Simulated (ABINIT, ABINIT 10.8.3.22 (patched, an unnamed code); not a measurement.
# CsH (Pm-3m): G0W0 on several meshes in ABINIT

Wanted: mesh dependence and cost of G0W0 for CsH (Pm-3m).

Main program and level: ABINIT 10.8.3.22 (patched build); LDA and many-body steps on it, plane waves.

**1. The structure**

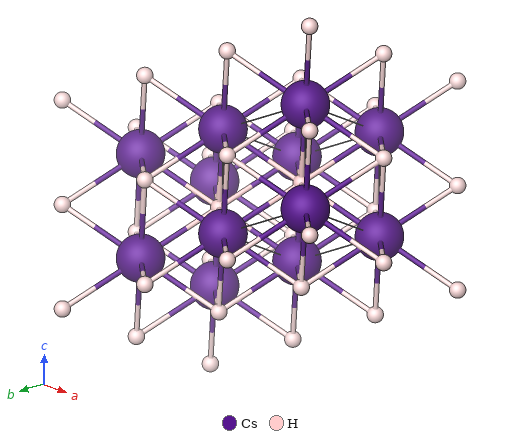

Start, viewed from a free direction; caesium purple, hydrogen pink. 1×2×1 cells are drawn. Some periodic images of atoms are drawn too.

Coordinates:

```cif
data_structure
_symmetry_space_group_name_H-M 'Pm-3m'
_symmetry_Int_Tables_number 221
_cell_length_a 3.8184
_cell_length_b 3.8184
_cell_length_c 3.8184
_cell_angle_alpha 90.000
_cell_angle_beta 90.000
_cell_angle_gamma 90.000
_cell_volume 55.67
loop_
_atom_site_label
_atom_site_type_symbol
_atom_site_symmetry_multiplicity
_atom_site_Wyckoff_symbol
_atom_site_fract_x
_atom_site_fract_y
_atom_site_fract_z
_atom_site_occupancy
Cs1 Cs 1 a 0.00000 0.00000 0.00000 1
H1 H 1 b 0.50000 0.50000 0.50000 1
```

The cell and positions are those that the Materials Project relaxed with its own functionals (PBE, PBE+U or r2SCAN), kept fixed. Spin-orbit coupling is left out unless a step names it.

**2. Empty states on the mesh, 4×4×4 mesh, 103 bands**

This step: ABINIT 10.8.3.22 (patched build); DFT, LDA, plane waves, norm-conserving pseudopotentials.

The sums over transitions need many empty states on a uniform mesh; this step solves for them.

The input, run.abi:

```
acell 3*1.0 Angstrom
rprim 
  3.818408540000 0.000000000000 0.000000000000
  0.000000000000 3.818408540000 0.000000000000
  0.000000000000 0.000000000000 3.818408540000
ntypat 2
znucl 55 1
natom 2
typat 1 2
xred 
  0.000000000000 0.000000000000 0.000000000000
  0.500000000000 0.500000000000 0.500000000000
pp_dirpath "pseudos"
pseudos "Cs.upf, H.upf"
ecut 31
ngkpt 4 4 4
nshiftk 1
shiftk 0 0 0
kptopt 1
chksymbreak 0
iscf -2
irdden 1
istwfk *1
nband 103
nbdbuf 8
tolwfr 1e-09
nstep 60
prtvol 0
indata_prefix "in"
outdata_prefix "out"
tmpdata_prefix "tmp"
```

Launch:

```bash
$ abinit run.abi > log
```

Numbers of over 12 decimals in the logs are rounded to 6 here.

What it wrote:

```text
.Version 10.8.3.22 of ABINIT. v10.8.2 released Aug 2026.

 Symmetries : space group Pm -3 m (#221); Bravais cP (primitive cubic)
[... echo of the input left out ...]
== DATASET  1 ==================================================================
-   mpi_nproc: 1, omp_nthreads: -1 (-1 if OMP is not activated)

--- !DatasetInfo
iteration_state: {dtset: 1, }
dimensions: {natom: 2, nkpt: 10, mband: 103, nsppol: 1, nspinor: 1, nspden: 1, mpw: 3136, }
cutoff_energies: {ecut:  31.0, pawecutdg:  -1.0, }
[...]
2.15821    2.15821    2.17911    2.17911    2.17911    2.19647    2.19647    2.19647
   2.70776    2.70776    2.77754    2.77754    2.77754    2.83326    2.85043    2.85043
   2.85043    2.85340    2.85340    2.85340    2.89946    3.04283    3.04295
 prteigrs : prtvol=0 or 1, do not print more k-points.

== END DATASET(S) ==============================================================
================================================================================

 -outvars: echo values of variables after computation  --------
            nband         103
             nkpt          10
          spgroup         221
 [... the other variables as echoed above ...]

 Calculation completed.
```

Wall time 72 s (1 MPI rank of Arm Neoverse V1, shared host); peak memory 0.11 GiB.

Numbers from this step:

| Item | Value |
| --- | --- |
| gap | 2.297 eV |
| k of the valence top | 0.5, 0.5, 0.5 |
| k of the conduction bottom | 0.5, 0, 0 |
| least direct gap | 2.488 eV |
| k points computed | 10 |
| lowest point of the top converged band, above the valence top | 66.6088 eV |

On this mesh the gap is 2.297 eV.

The density comes from a self-consistent run that is not shown.

**3. Screening, 4×4×4 mesh, 41 bands, screening to 114.3 eV**

The RPA dielectric matrix is built and inverted for each q.

This step: RPA screening on LDA, plane waves, norm-conserving pseudopotentials.

run.abi, as its differences from that of step 2:

```diff
@@ -20,10 +20,11 @@
 chksymbreak 0
-iscf -2
-irdden 1
 istwfk *1
-nband 103
-nbdbuf 8
-tolwfr 1e-09
-nstep 60
-prtvol 0
+occopt 1
+irdwfk 1
+optdriver 3
+nband 41
+ecuteps 4.2
+inclvkb 2
+awtr 1
+symchi 1
 indata_prefix "in"
```

Launch:

```bash
$ abinit run.abi > log
```

What it wrote:

```text
.Version 10.8.3.22 of ABINIT. v10.8.2 released Aug 2026.

 Symmetries : space group Pm -3 m (#221); Bravais cP (primitive cubic)
[... echo of the input left out ...]
== DATASET  1 ==================================================================
-   mpi_nproc: 1, omp_nthreads: -1 (-1 if OMP is not activated)

--- !DatasetInfo
iteration_state: {dtset: 1, }
dimensions: {natom: 2, nkpt: 10, mband: 41, nsppol: 1, nspinor: 1, nspden: 1, mpw: 3136, }
cutoff_energies: {ecut:  31.0, pawecutdg:  -1.0, }
electrons: {nelect:   1.00000000E+01, charge:   0.00000000E+00, occopt:   1.00000000E+00, tsmear:   1.00000000E-02, }

 SCREENING: Calculation of the susceptibility and dielectric matrices

 Based on a program developped by R.W. Godby, V. Olevano, G. Onida, and L. Reining.
 Incorporated in ABINIT by V. Olevano, G.-M. Rignanese, and M. Torrent.
.Using double precision arithmetic ; gwpc =  8

[... cell and pseudopotentials left out ...]
--------------------------------------------------------------------------------

 ==== K-mesh for the wavefunctions ====
 Number of points in the irreducible wedge :    10
[... list of points left out ...]
 Together with 48 symmetry operations and time-reversal symmetry
 yields    64 points in the full Brillouin Zone.

 ==== Q-mesh for the screening function ====
 Number of points in the irreducible wedge :    10
[... list of points left out ...]
 Together with 48 symmetry operations and time-reversal symmetry
 yields    64 points in the full Brillouin Zone.

 setmesh: FFT mesh size selected  =    25x   25x   25
          total number of points  =        15625

 vcoul_init : cutoff-mode = AUXILIARY_FUNCTION
 q-points for optical limit:   1
     1)      0.000010    0.000020    0.000030

- screening: taking advantage of time-reversal symmetry
- Maximum band index for partially occupied states nbvw = 5
- Remaining bands to be divided among processors   nbcw = 36
- Number of bands treated by each node ~36

 Number of electrons calculated from density =   10.0000; Expected =   10.0000
 average of density, n =  0.026617
 r_s =    2.0777
 omega_plasma =   15.7374 [eV]

 calculating chi0 at frequencies [eV] :
  1    0.000000E+00    0.000000E+00
  2    0.000000E+00    1.573743E+01

--------------------------------------------------------------------------------
  q-point number  1        q = ( 0.000000, 0.000000, 0.000000) [r.l.u.]
--------------------------------------------------------------------------------
[... chi0 elements left out ...]
 For q-point:  0.000010 0.000020 0.000030
  dielectric constant =   3.8327
  dielectric constant without local fields =   4.3566

  Average fulfillment of the sum rule on Im[epsilon] for q-point    1 :     68.06  [%]
[... wings left out ...]
  q-point number  2        q = ( 0.250000, 0.000000, 0.000000) [r.l.u.]
--------------------------------------------------------------------------------
[... chi0 elements left out ...]
  Average fulfillment of the sum rule on Im[epsilon] for q-point    2 :     94.16  [%]

 [... 8 further q-points ...]
```

Elapsed: 15 s, on 1 MPI rank; peak memory 0.19 GiB.

This step gave:

| Quantity | Value |
| --- | --- |
| ε∞ with local fields, on this mesh, along the program's q direction | 3.833 |
| the same without local fields | 4.357 |
| plasma frequency | 15.74 eV |
| plane waves in the screening matrix | 171 |

Local fields lower ε∞ by 12 %. On a Γ-centred mesh this coarse the value itself is usually too large, while a short band sum pulls it down.

**4. 4×4×4**

The self-energy is evaluated for the states that the input lists, and the levels follow from it, in one-shot runs by the linearised quasiparticle equation.

This step: G0W0 on LDA, plane waves, norm-conserving pseudopotentials.

run.abi, as its differences from that of step 3:

```diff
@@ -23,8 +23,19 @@
 irdwfk 1
-optdriver 3
+optdriver 4
 nband 41
+gwcalctyp 0
+ecutsigx 31
+symsigma 1
+nkptgw 3
+kptgw 
+  0.5000000000 0.5000000000 0.5000000000
+  0.5000000000 0.0000000000 0.0000000000
+  0.0000000000 0.0000000000 0.0000000000
+bdgw 
+  2 8
+  3 7
+  2 7
 ecuteps 4.2
-inclvkb 2
-awtr 1
-symchi 1
+irdscr 1
+ppmodel 1
 indata_prefix "in"
```

Launch:

```bash
$ abinit run.abi > log
```

What it wrote:

```text
.Version 10.8.3.22 of ABINIT. v10.8.2 released Aug 2026.

 Symmetries : space group Pm -3 m (#221); Bravais cP (primitive cubic)
[... echo of the input left out ...]
== DATASET  1 ==================================================================
-   mpi_nproc: 1, omp_nthreads: -1 (-1 if OMP is not activated)

--- !DatasetInfo
iteration_state: {dtset: 1, }
dimensions: {natom: 2, nkpt: 10, mband: 41, nsppol: 1, nspinor: 1, nspden: 1, mpw: 3136, }
cutoff_energies: {ecut:  31.0, pawecutdg:  -1.0, }
electrons: {nelect:   1.00000000E+01, charge:   0.00000000E+00, occopt:   1.00000000E+00, tsmear:   1.00000000E-02, }

 SIGMA: Calculation of the GW corrections

 Based on a program developped by R.W. Godby, V. Olevano, G. Onida, and L. Reining.
 Incorporated in ABINIT by V. Olevano, G.-M. Rignanese, and M. Torrent.
.Using double precision arithmetic ; gwpc =  8

[... cell and pseudopotentials left out ...]
--------------------------------------------------------------------------------

 ==== K-mesh for the wavefunctions ====
 Number of points in the irreducible wedge :    10
[... list of points left out ...]
 Together with 48 symmetry operations and time-reversal symmetry
 yields    64 points in the full Brillouin Zone.

 ==== Q-mesh for screening function ====
 Number of points in the irreducible wedge :    10
[... list of points left out ...]
 Together with 48 symmetry operations and time-reversal symmetry
 yields    64 points in the full Brillouin Zone.

 vcoul_init : cutoff-mode = AUXILIARY_FUNCTION
 q-points for optical limit:   1
     1)      0.000010    0.000020    0.000030
 setmesh: FFT mesh size selected  =    40x   40x   40
          total number of points  =        64000

 Number of electrons calculated from density =   10.0000; Expected =   10.0000
 average of density, n =  0.026617
 r_s =    2.0777
 omega_plasma =   15.7374 [eV]

 === KS Band Gaps ===
  >>>> For spin  1
   Minimum direct gap =   2.4881 [eV], located at k-point      :   0.5000  0.5000  0.5000
   Fundamental gap    =   2.2974 [eV], Top of valence bands at :   0.5000  0.5000  0.5000
                                       Bottom of conduction at :   0.5000  0.0000  0.0000
 SIGMA fundamental parameters:
 PLASMON POLE MODEL  1
 number of plane-waves for SigmaX                 3071
 number of plane-waves for SigmaC and W            171
 number of plane-waves for wavefunctions          3071
 number of bands                                    41
 number of independent spin polarizations            1
 number of spinorial components                      1
 number of k-points in IBZ                          10
 number of q-points in IBZ                          10
 number of symmetry operations                      48
 number of k-points in BZ                           64
 number of q-points in BZ                           64
 number of frequencies for dSigma/dE                 9
 frequency step for dSigma/dE [eV]                0.25
 number of omega for Sigma on real axis              0
 max omega for Sigma on real axis  [eV]           0.00
 zcut for avoiding poles [eV]                     0.10

 EPSILON^-1 parameters (SCR file):
 dimension of the eps^-1 matrix on file            171
 dimension of the eps^-1 matrix used               171
 number of plane-waves for wavefunctions          3071
 number of bands                                    41
 number of q-points in IBZ                          10
 number of frequencies                               2
 number of real frequencies                          1
 number of imag frequencies                          1

 matrix elements of self-energy operator (all in [eV])

 Perturbative Calculation

--- !SelfEnergy_ee
iteration_state: {dtset: 1, }
kpoint     : [   0.500,    0.500,    0.500, ]
spin       : 1
KS_gap     :    2.488
QP_gap     :    4.402
Delta_QP_KS:    1.913
data: !SigmaeeData |
     Band     E0 <VxcDFT>   SigX SigC(E0)      Z dSigC/dE  Sig(E)    E-E0       E
        2  -6.265 -12.525 -17.202   2.925   0.773  -0.293 -13.880  -1.355  -7.620
        3  -6.265 -12.525 -17.202   2.925   0.773  -0.293 -13.880  -1.355  -7.620
        4  -6.265 -12.525 -17.202   2.925   0.773  -0.293 -13.880  -1.355  -7.620
        5   2.652  -9.762 -12.821   1.793   0.772  -0.295 -10.740  -0.977   1.675
        6   5.141  -7.818  -3.689  -2.994   0.825  -0.213  -6.882   0.936   6.077
        7   5.141  -7.818  -3.689  -2.994   0.825  -0.213  -6.882   0.936   6.077
[...]
--- !SelfEnergy_ee
iteration_state: {dtset: 1, }
kpoint     : [   0.500,    0.000,    0.000, ]
spin       : 1
KS_gap     :    2.559
QP_gap     :    4.563
Delta_QP_KS:    2.004
data: !SigmaeeData |
     Band     E0 <VxcDFT>   SigX SigC(E0)      Z dSigC/dE  Sig(E)    E-E0       E
[...]
--- !SelfEnergy_ee
iteration_state: {dtset: 1, }
kpoint     : [   0.000,    0.000,    0.000, ]
spin       : 1
KS_gap     :    5.220
QP_gap     :    7.454
Delta_QP_KS:    2.234
data: !SigmaeeData |
     Band     E0 <VxcDFT>   SigX SigC(E0)      Z dSigC/dE  Sig(E)    E-E0       E
[...]
5   0.539  -8.712 -12.293   2.192   0.765  -0.306  -9.775  -1.063  -0.524
        6   5.759  -8.498  -3.789  -3.280   0.820  -0.220  -7.327   1.171   6.930
        7   5.759  -8.498  -3.789  -3.280   0.820  -0.220  -7.327   1.171   6.930

== END DATASET(S) ==============================================================
================================================================================

 -outvars: echo values of variables after computation  --------
           etotal      0.0000000000E+00
            nband          41
             nkpt          10
          spgroup         221
 [... the other variables as echoed above ...]

 Calculation completed.
```

Wall time 16 s (1 MPI rank); peak memory 0.21 GiB.

This step gave:

| Property | Result |
| --- | --- |
| G0W0 gap on the points computed | 4.261 eV |
| starting gap on the mesh | 2.297 eV |
| k of the valence top | 0.5, 0.5, 0.5 |
| k of the conduction bottom | 0.5, 0, 0 |
| Z at the valence top | 0.772 |
| Z at the conduction bottom | 0.827 |
| least direct G0W0 gap on the computed points | 4.402 eV |

The gap on the mesh goes from 2.30 eV to 4.26 eV, a correction of +1.96 eV.

**5. Empty states on the mesh, 2×2×2 mesh, 45 bands**

This step: DFT, LDA, plane waves, norm-conserving pseudopotentials.

The input, run.abi:

```
acell 3*1.0 Angstrom
rprim 
  3.818408540000 0.000000000000 0.000000000000
  0.000000000000 3.818408540000 0.000000000000
  0.000000000000 0.000000000000 3.818408540000
ntypat 2
znucl 55 1
natom 2
typat 1 2
xred 
  0.000000000000 0.000000000000 0.000000000000
  0.500000000000 0.500000000000 0.500000000000
pp_dirpath "pseudos"
pseudos "Cs.upf, H.upf"
ecut 31
ngkpt 2 2 2
nshiftk 1
shiftk 0 0 0
kptopt 1
chksymbreak 0
iscf -2
irdden 1
istwfk *1
nband 45
nbdbuf 4
tolwfr 1e-09
nstep 60
prtvol 0
indata_prefix "in"
outdata_prefix "out"
tmpdata_prefix "tmp"
```

Launch:

```bash
$ abinit run.abi > log
```

What it wrote:

```text
.Version 10.8.3.22 of ABINIT. v10.8.2 released Aug 2026.

 Symmetries : space group Pm -3 m (#221); Bravais cP (primitive cubic)
[... echo of the input left out ...]
== DATASET  1 ==================================================================
-   mpi_nproc: 1, omp_nthreads: -1 (-1 if OMP is not activated)

--- !DatasetInfo
iteration_state: {dtset: 1, }
dimensions: {natom: 2, nkpt: 4, mband: 45, nsppol: 1, nspinor: 1, nspden: 1, mpw: 3136, }
cutoff_energies: {ecut:  31.0, pawecutdg:  -1.0, }
[...]
0.87511    0.87511    0.92479    0.95747    0.95747    0.95747    0.97717    0.97717
   0.97717    1.13198    1.13198    1.14595    1.33458    1.33458    1.33458    1.36430
   1.55041    1.55041    1.55041    1.62126    1.62639
 prteigrs : prtvol=0 or 1, do not print more k-points.

== END DATASET(S) ==============================================================
================================================================================

 -outvars: echo values of variables after computation  --------
            nband          45
             nkpt           4
          spgroup         221
 [... the other variables as echoed above ...]

 Calculation completed.
```

Elapsed: 11 s, on 1 MPI rank; peak memory 0.06 GiB.

Numbers from this step:

```yaml
gap: 2.297 eV
k_of_the_valence_top: 0.5, 0.5, 0.5
k_of_the_conduction_bottom: 0.5, 0, 0
least_direct_gap: 2.488 eV
k_points_computed: 4
lowest_point_of_the_top_converged_band_above_the_valence_top: 32.30 eV
```

On this mesh the gap is 2.297 eV.

[end of part 1 of 2]

[Paths, hosts, dates, memory and timing lines, banners, echoed tables and standing remarks are left out of the program output.]

[Logs are printed without paths, hosts, clocks, repeated set-up lines and the standing remarks that a program may print on its own settings, such as how far it seeks lower states.]

[Runs of the session that timed out or met a known fault of the program may be left out.]

[Hosts, paths, dates, database ids (printed as entryN), source tags and the programs' standing remarks are cut or masked in the printed files.]

[G0W0 gaps are taken among the corrected bands and points alone; a level outside them can change the order at an edge.]

[Where the unnamed code stands beside ABINIT at settings called matched, ABINIT's density can come from a denser mesh and the files from another edition; pairs whose starting gaps differed by over 0.03 eV were left out, so agreement reads better than it is.]
